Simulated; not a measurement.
# Formation energy and levels of the substitutional impurity Sr_Mg in MgO (Fm-3m)

Aim: at which Fermi levels does Sr_Mg in MgO (Fm-3m) change its charge? The model is a cell of 54 host atoms with 1 Mg taken out and 1 Sr put in.

Program: an electronic-structure code. Level of theory: place-levels on r2SCAN runs: charge-transition levels and formation energies with image-charge correction and potential alignment at the atomic sites; PAW set soft_1. Results are calculated unless marked as measured.

**What experiment says.**

For MgO, rocksalt (bulk crystal), “Electronic structure of alkaline earth and post-transition metal oxides” (2009, arxiv:0908.1581) quotes earlier work: band gap (literature experimental gap) 7.83 eV [Literature value based on experiment; other listed experimental values range from 7.7 to …].

## Step 1: Starting point

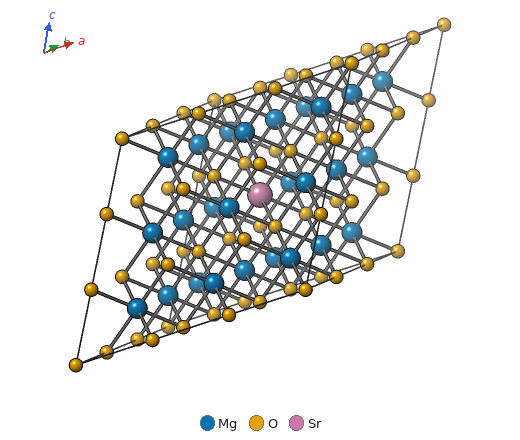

Start, viewed slightly off an axis; magnesium blue, oxygen orange, strontium pink. Bonds to atoms that aren't drawn are left out. Some periodic images of atoms are drawn too.

The cell holds 54 atoms: 26 Mg, 27 O and 1 Sr. Cell: a = 8.925 Å, b = 8.925 Å, c = 8.925 Å, α = 60.0°, β = 60.0°, γ = 60.0°. It derives from MgO (space group Fm-3m). Nearest the centre at fractional (0.667, 0.667, 0.333): Sr51 at 0.00 Å, O28 at 2.10 Å, O44 at 2.10 Å, O32 at 2.10 Å, O34 at 2.10 Å, O46 at 2.10 Å, O50 at 2.10 Å, Mg9 at 2.98 Å.

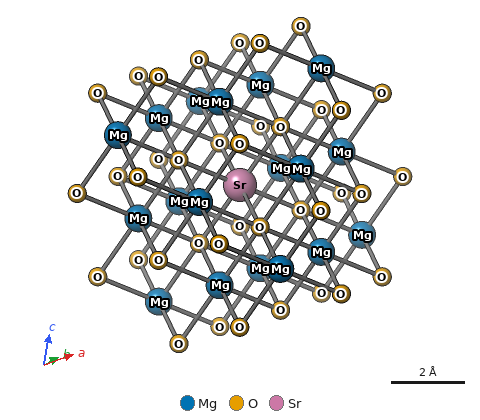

The atoms within 5 Å of the centre.

Structure file:

```xyz
54
Lattice="0.0000 6.3112 6.3112 6.3112 0.0000 6.3112 6.3112 6.3112 0.0000" Properties=species:S:1:pos:R:3 pbc="T T T"
Mg    0.0000    0.0000    0.0000
O     2.1037    2.1037    2.1037
Mg    2.1037    2.1037    0.0000
O     4.2075    4.2075    2.1037
Mg    4.2075    4.2075    0.0000
O     6.3112    6.3112    2.1037
Mg    2.1037    0.0000    2.1037
O     4.2075    2.1037    4.2075
Mg    4.2075    2.1037    2.1037
O     6.3112    4.2075    4.2075
Mg    6.3112    4.2075    2.1037
O     8.4150    6.3112    4.2075
Mg    4.2075    0.0000    4.2075
O     6.3112    2.1037    6.3112
Mg    6.3112    2.1037    4.2075
O     8.4150    4.2075    6.3112
Mg    8.4150    4.2075    4.2075
O    10.5187    6.3112    6.3112
Mg    0.0000    2.1037    2.1037
O     2.1037    4.2075    4.2075
Mg    2.1037    4.2075    2.1037
O     4.2075    6.3112    4.2075
Mg    4.2075    6.3112    2.1037
O     6.3112    8.4150    4.2075
Mg    2.1037    2.1037    4.2075
O     4.2075    4.2075    6.3112
Mg    4.2075    4.2075    4.2075
O     6.3112    6.3112    6.3112
Mg    6.3112    6.3112    4.2075
O     8.4150    8.4150    6.3112
Mg    4.2075    2.1037    6.3112
O     6.3112    4.2075    8.4150
Mg    6.3112    4.2075    6.3112
O     8.4150    6.3112    8.4150
Mg    8.4150    6.3112    6.3112
O    10.5187    8.4150    8.4150
Mg    0.0000    4.2075    4.2075
O     2.1037    6.3112    6.3112
Mg    2.1037    6.3112    4.2075
O     4.2075    8.4150    6.3112
Mg    4.2075    8.4150    4.2075
O     6.3112   10.5187    6.3112
Mg    2.1037    4.2075    6.3112
O     4.2075    6.3112    8.4150
Mg    4.2075    6.3112    6.3112
O     6.3112    8.4150    8.4150
Mg    6.3112    8.4150    6.3112
O     8.4150   10.5187    8.4150
Mg    4.2075    4.2075    8.4150
O     6.3112    6.3112   10.5187
Sr    6.3112    6.3112    8.4150
O     8.4150    8.4150   10.5187
Mg    8.4150    8.4150    8.4150
O    10.5187   10.5187   10.5187
```

Known beforehand: the electronic dielectric constant, 3.24, and the static one, 10.37, from a response run on this crystal (DFPT, PBEsol) at that run's own cell.

The cell's shortest repeat is 8.9 Å.

## Step 2: Charge states

Levels follow from differences of total energies between charge states, each relaxed by itself.

Random displacements of about 0.05 Å break the site symmetry at the start, so that the relaxation can reach a distorted minimum if there is one. Forces are taken at one point at (¼, ¼, ¼). The cell holds 1 electron more than the neutral one, with a uniform background that keeps it neutral on the whole. The electron count is odd, so at least one spin is unpaired; this run locks the moment at 1 μB.

The sampling was tested on the host first: at the k-points planned (1x1x1 shifted 0.25 0.25 0.25) its energy lies 0.020 eV an atom from the dense-mesh value, under the bound of 0.02 eV set for this test; that bounds the host's error, not the defect's.

One of the inputs; charge, spin and start change from state to state.

The input, qm1_M1.relax/input.yaml:

```yaml
crystal:
  lattice:
    - [0.0, 2.10374764, 2.10374764]
    - [2.10374764, 0.0, 2.10374764]
    - [2.10374764, 2.10374764, 0.0]
  atoms:
    - { symbol: Mg, position: [0.0, 0.0, 0.0] }
    - { symbol: O, position: [0.5, 0.5, 0.5] }
  supercell: [3, 3, 3]
  defects: [{ substitution: { at: 50, symbol: Sr } }]
total_charge: -1
basis:
  ecutwfc: 500
  xc_grid: 2
hamiltonian:
  xc: r2scan
  pseudopotentials: { kind: paw, paw: { folder: soft_1 } }
kpoints:
  mp_grid: { grid: [1, 1, 1], shift: [0.25, 0.25, 0.25] }
magnetization:
  spin_polarized: true
  initial_magnetization: 1
  spin_locking: { lock_magnetization: hard }
scf:
  occupations: { method: fixed }
  max_iter: 60
output:
  forces: true
  charged_corrections: { epsilon: 3.24, static_epsilon: 10.37 }
relax:
  f_tol: 0.02
  max_steps: 80
  random_displacement: { amplitude: 0.05, seed: 2419 }
checkpoint:
  write: "../qm1_M1.relax.run"
  compress: false
  write_wavefunctions: true
  write_every: 100000
```

Launch:

```console
dft run input.yaml --threads 4 --pin off --max-ram 7536MiB --backend cpu --events-out ev --progress --plain --runs-dir out
```

The relaxed structure is kept and the sampling changed to a 2×2×2 shifted mesh.

The run of this state that the levels use, under r2SCAN:

The input, qm1_M1.point/input.yaml:

```yaml
crystal:
  checkpoint: "../qm1_M1.relax.run"
  host: checkpoint
total_charge: -1
basis:
  ecutwfc: 500
  xc_grid: 2
hamiltonian:
  xc: r2scan
  pseudopotentials: { kind: paw, paw: { folder: soft_1 } }
kpoints:
  mp_grid: { grid: [2, 2, 2], shift: [0.5, 0.5, 0.5] }
magnetization:
  spin_polarized: true
  initial_magnetization: 1
  spin_locking: { lock_magnetization: hard }
scf:
  occupations: { method: fermi_dirac, width: 0.01 }
  max_iter: 60
output:
  forces: true
  eigenvalues: true
  charged_corrections:
    epsilon: 3.24
    static_epsilon: 10.37
    defect_position: [0.666667, 0.666667, 0.333333]
  eigenstates: { localisation: true }
  populations: true
  efg: {}
  band_densities: [{ bands: [v1, v1] }, { bands: [c1, c1] }]
  write_density: true
  write_potential: true
  volumetric_format: npy
checkpoint:
  read: "../qm1_M1.relax.run"
  write: "../qm1_M1.point.run"
  compress: false
  write_wavefunctions: false
  write_every: 100000
```

Relaxations under r2SCAN at one point at (¼, ¼, ¼); times on 4 threads of Arm Neoverse V2, shared host:

```
charge  moment (μB)  occupations    outcome  steps  largest displacement against the far atoms (Å)     time
    −1            1        fixed  converged      5                                            0.17    2 min
     0            0        fixed  converged      4                                            0.17     46 s
    +1            1        fixed  converged      5                                            0.18  2.8 min
```

Single points under r2SCAN at a 2×2×2 shifted mesh; times on 4 threads of Arm Neoverse V2, shared host:

```
charge  moment (μB)  occupations    outcome     time
    −1            1  fermi-dirac  converged  2.1 min
     0            0  fermi-dirac  converged     53 s
    +1            1  fermi-dirac  converged  2.4 min
```

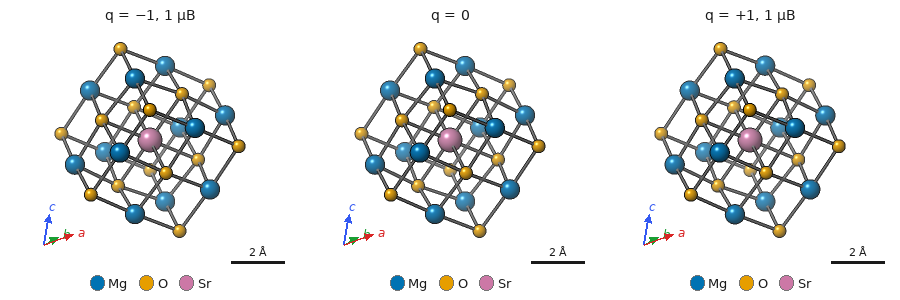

The structures near the centre after relaxation with r2SCAN, by charge.

Distances (Å) from Sr51 to the nearest atoms after relaxation with r2SCAN:

```
charge  moment (μB)      1.      2.      3.      4.      5.      6.
    −1            1  O 2.28  O 2.28  O 2.28  O 2.28  O 2.28  O 2.28
     0            0  O 2.28  O 2.28  O 2.28  O 2.28  O 2.28  O 2.28
    +1            1  O 2.27  O 2.27  O 2.27  O 2.27  O 2.28  O 2.28
```

## Step 3: Placing the levels, r2SCAN

A charged cell interacts with its images and the background, and its potential has another zero than the host's. place-levels removes the first by a point-charge model, screened by the static dielectric constant since the ions have relaxed around the charge, and the second by comparing potentials at atoms far from the defect.

The host is a run of the defect-free crystal in the same cutoffs, grids and k-points, so that basis and sampling errors cancel in part in the differences. The host is run in a cell of 2 atoms on a matching mesh. Its band edges are searched through the zone by a band path, so the gap is smaller than, or equal to, that on the mesh. Chemical potentials are energies per atom of Mg (hcp) and Sr (fcc), run with the same functional and cutoff.

The input, levels.point.yaml:

```yaml
host:
  run: host.point.run
states: [qm1_M1.point.run, q0.point.run, qp1_M1.point.run]
geometry_from:
  qm1_M1.point.run: qm1_M1.relax.run
  q0.point.run: q0.relax.run
  qp1_M1.point.run: qp1_M1.relax.run
chemical_potentials:
  Mg:
    energy: -1926.407918
    dataset: "<sha256 of the dataset>"
  Sr:
    energy: -3555.131429
    dataset: "<sha256 of the dataset>"
epsilon: 3.24
static_epsilon: 10.37
vertical:
  - { from: qm1_M1.point.run, to: qm1_M1.point_neutral.run }
  - { from: qp1_M1.point.run, to: qp1_M1.point_neutral.run }
```

Launch:

```console
dft place-levels levels.point.yaml -- --threads 4 --pin off --max-ram 7536MiB
```

Numbers of over 12 decimals in the logs are rounded to 6 here.

What it wrote:

```text
[... repeated set-up lines and file paths are left out, and long positions are rounded to six places ...]
(+1/0) 0.000 eV above the valence edge (-0.200 eV without the band-filling correction), 5.678 eV under the conduction edge
(0/-1) 5.720 eV above the valence edge (+7.019 eV without the band-filling correction), in the conduction band
formation energy of charge +1: +3.006 eV with the Fermi level at the valence edge
formation energy of charge 0: +3.006 eV with the Fermi level at the valence edge
formation energy of charge -1: +8.726 eV with the Fermi level at the valence edge
vertical -1 to 0: no energy, since no alignment is typed
  the change from vertical[0].from (qm1_M1.point.run) to vertical[0].to (qm1_M1.point_neutral.run): by its potential at epsilon 3.24 it is spread over the cell along a vector, with an rms radius of about 6.1 Å (3.5 3.5 3.5 Å across the planes of the cell's [...]
vertical +1 to 0: no energy, since no alignment is typed
  the change from vertical[1].from (qp1_M1.point.run) to vertical[1].to (qp1_M1.point_neutral.run): by its potential at epsilon 3.24 it stands at 0.667 0.667 0.335, with an rms radius of about 4.0 Å (2.4 2.4 2.2 Å across the planes of the cell's vectors); [...]
  edges by r2scan, gap 5.678 eV; the host is sampled to repeats of 17.85 Å
  the defect's cells are sampled to repeats of 17.85 Å, like sampling
  charge +1: -69087.9113 eV with its correction of +0.508 eV, at epsilon 10.37, aligned at sites: +0.2557 eV, mean over 21 atomic sites at or beyond 4.46 Å from the defect at [0.6667, 0.6667, 0.3333], with +0.000000 for the charge's moments and without [...]
  states[2] (qp1_M1.point.run): levels filled in part (TS 0.004 eV): its energy is of no whole electron's
  charge 0: +0.000 eV for its dipole among its images, +0.000 omitted
  charge -1: -69065.7235 eV with its correction of -0.188 eV, at epsilon 10.37, aligned at sites: +0.4400 eV, mean over 21 atomic sites at or beyond 4.46 Å from the defect at [0.6667, 0.6667, 0.3333], with +0.000000 for the charge's moments and without [...]
  of states[2] (qp1_M1.point.run): it parts from the run at its places by a charge that spreads by about 2.4 Å along one vector (1.3 Å or more is wide), by its potential at epsilon 3.24, taken for that of held ions (one typed too small widens it), where the [...]
  of states[1] (q0.point.run): its alignment with the host at atomic sites is doubtful: the cell is too small to show whether the defect's potential has decayed: take a larger one
  of states[0] (qm1_M1.point.run): it parts from the run at its places by a charge that spreads by about 3.5 Å along one vector (1.3 Å or more is wide), by its potential at epsilon 3.24, taken for that of held ions (one typed too small widens it), where the [...]
  of vertical[0].from (qm1_M1.point.run): its moments are held at its close (magnetization.spin_locking), by a field of 0.419 eV a Bohr magneton, and its energy and levels are of the state that this holds: a run that lets them go can end lower; [...]
  vertical[1].from (qp1_M1.point.run): levels filled in part (TS 0.004 eV): its energy is of no whole electron's
  of vertical[1].from (qp1_M1.point.run): stability_check_not_made; [...]
```

Wall time 0.27 s (4 threads of Arm Neoverse V2, shared host).

Levels between the charges placed, in eV above the valence top:

```
        gap (eV)  (+1/0)  (0/−1)
r2SCAN      5.68    0.00    5.72
```

Corrections by state:

```
charge  moment (μB)  image terms and alignment (eV)  band filling (eV)  ε used  over the lowest of its charge, as the program ranks them, band filling apart (eV)
    +1          1.0                           0.508             -0.200   10.37                                                                              0.000
     0          0.0                           0.000                  -       -                                                                              0.000
    −1          1.0                          -0.188             -1.299   10.37                                                                              0.000
```

The charged structures listed were also run neutral, and place-levels reads from each pair, by the potential or the spins, how wide the charge is by which they differ; that can be the carrier of either run.

```
charge  rms radius (Å)  spread where it is widest against the cell (Å)  wide from (Å)  reading
    +1             4.0                                            2.41           1.26     wide
    −1             6.1                                            3.52           1.26     wide
```

The neutral runs of these pairs need not share the spin of the lowest neutral state, and very wide values only mean spread over the cell.

From the program's caveats on the states, each cut to its opening words:

- charge +1 (1 μB): it parts from the run at its places by a charge that spreads by about 2.4 Å along one vector (1.3 Å or more is wide), by its potential at epsilon 3.24, taken [...]
- charge +1 (1 μB): a band-filling correction moves a carrier to the host's band edge, which changes its energy by -0.200 eV
- charge +1 (1 μB), 0, −1 (1 μB): its alignment with the host at atomic sites is doubtful: the cell is too small to show whether the defect's potential has decayed: take a larger one
- charge +1 (1 μB), −1 (1 μB): flagged: stability check not made
- charge −1 (1 μB): it parts from the run at its places by a charge that spreads by about 3.5 Å along one vector (1.3 Å or more is wide), by its potential at epsilon 3.24, taken [...]
- charge −1 (1 μB): a band-filling correction moves a carrier to the host's band edge, which changes its energy by -1.299 eV
- charge −1 (1 μB): its moments are held at its close (magnetization.spin_locking), by a field of 0.419 eV a Bohr magneton, and its energy and levels are of the state that this [...]

The host's formation energy from the elements is -2.963 eV per atom; it sets how far the chemical potentials can move.

Formation energies (eV), Mg-rich (Δμ(Mg) = 0.00 eV, Δμ(O) = -5.93 eV, Δμ(Sr) = 0.00 eV):

```
charge  Fermi level at the valence top  at the conduction bottom
    +1                            3.01                      8.68
     0                            3.01                      3.01
    −1                            8.73                      3.05
```

Formation energies (eV), O-rich (Δμ(O) = 0.00 eV, Δμ(Mg) = -5.93 eV, Δμ(Sr) = 0.00 eV):

```
charge  Fermi level at the valence top  at the conduction bottom
    +1                           -2.92                      2.76
     0                           -2.92                     -2.92
    −1                            2.80                     -2.88
```

## Step 4: Effect of the sampling

The relaxations' own energies give the levels at their sampling, for comparison.

The input, levels.relax_mesh.yaml:

```yaml
host:
  run: host.relax.run
states: [qm1_M1.relax.run, q0.relax.run, qp1_M1.relax.run]
chemical_potentials:
  Mg:
    energy: -1926.407918
    dataset: "<sha256 of the dataset>"
  Sr:
    energy: -3555.131429
    dataset: "<sha256 of the dataset>"
```

Launch:

```console
dft place-levels levels.relax_mesh.yaml -- --threads 4 --pin off --max-ram 7536MiB
```

What it wrote:

```text
(+1/0) 0.006 eV beneath the valence edge (-0.118 eV without the band-filling correction), in the valence band
[...]
formation energy of charge +1: +2.943 eV with the Fermi level at the valence edge
formation energy of charge 0: +2.937 eV with the Fermi level at the valence edge
formation energy of charge -1: +8.641 eV with the Fermi level at the valence edge
  edges by r2scan, gap 5.659 eV; the host is sampled to repeats of 8.93 Å
[... the lines on each state left out ...]
```

Run time: 0.09 s. Hardware: 4 threads.

Levels between neighbouring charges, in eV above the valence top:

```
                        gap (eV)  (+1/0)  (0/−1)
one point at (¼, ¼, ¼)      5.66   -0.01    5.70
  a 2×2×2 shifted mesh      5.68    0.00    5.72
```

Going from one point at (¼, ¼, ¼) to a 2×2×2 shifted mesh moves formation energies against the elements by up to 0.08 eV; band-filling terms, which differ between samplings, are in these energies.

## Step 5: Summary of results

- gap of the host: 5.68 eV (r2SCAN)
- level (plus 1/0): 0.00 eV above the valence top (-0.20 eV above the valence top without the band-filling term)
- level (0/minus 1): 5.72 eV above the valence top, past the conduction bottom (7.02 eV above the valence top without the band-filling term)
- lowest of the charges placed, just above the valence top (0.02 eV): 0
- lowest of the charges placed, just below the conduction bottom (0.02 eV): 0
- lowest formation energy at mid-gap of the charges run, Mg-rich: 3.01 eV
- lowest formation energy at mid-gap of the charges run, O-rich: -2.92 eV

What this shows: Of the charges placed (−1, 0 and +1), 0 is the lowest from 0.02 eV above the valence top to 0.02 eV below the conduction bottom, a gap of 5.68 eV. States placed: +1 at 1 μB; 0 at 0 μB; −1 at 1 μB. Other spin states or structures, where not listed, weren't placed. The program finds carriers beyond a band edge of the host and adds a band-filling term at charge −1 (-1.30 eV) and +1 (-0.20 eV); steps to such a charge show no bound level, and a defect level inside a band would be read the same way. Sr is taken at its element; compounds, which aren't counted here, bound the chemical potentials and would shift these formation energies. The lowest formation energy (O-rich) is negative across the gap, so the defect would form by itself: these chemical potentials lie beyond what competing compounds allow, or the host is unstable against it. Going from one point at (¼, ¼, ¼) to a 2×2×2 shifted mesh moves formation energies against the elements by up to 0.08 eV; band-filling terms, which differ between samplings, are in these energies. The program doubts the alignment of potentials for at least one state, a sign that the cell is small. Limits: the images are only 8.9 Å apart; r2SCAN makes the gap too small and tends to spread out bound carriers; where a gas molecule sets a chemical potential or the host's formation energy, its binding is uncorrected; force components of up to 0.14 eV/Å remain in a run at the final settings.

Comparison with the measured values:

```
                             quantity  measured           r2SCAN
band gap (least gap of the host) (eV)      7.83  5.68 (-2.15 eV)
```

Measured values from arxiv:0908.1581 (2009).

Verdict: The band gap is off by -2.15 eV: a clear miss. Local and semilocal functionals usually give gaps below the measured ones. Zero-point and thermal motion shift the measured gap.

[Logs are printed without paths, hosts, clocks, repeated set-up lines and the standing remarks that a program may print on its own settings, such as how far it seeks lower states.]

[Hosts, paths, dates, database ids (printed as entryN), source tags and the programs' standing remarks are cut or masked in the printed files.]

[Where a table of states has a column of steps, it counts the stored structures, which are thinned; the runs took as many ionic steps or more.]

[A defect's name tells the site on which it was built; relaxed atoms can leave that site.]

[For some hosts the program warned that the k-mesh of the response run may be too coarse for force constants and the static dielectric constant; such warnings are not shown here.]
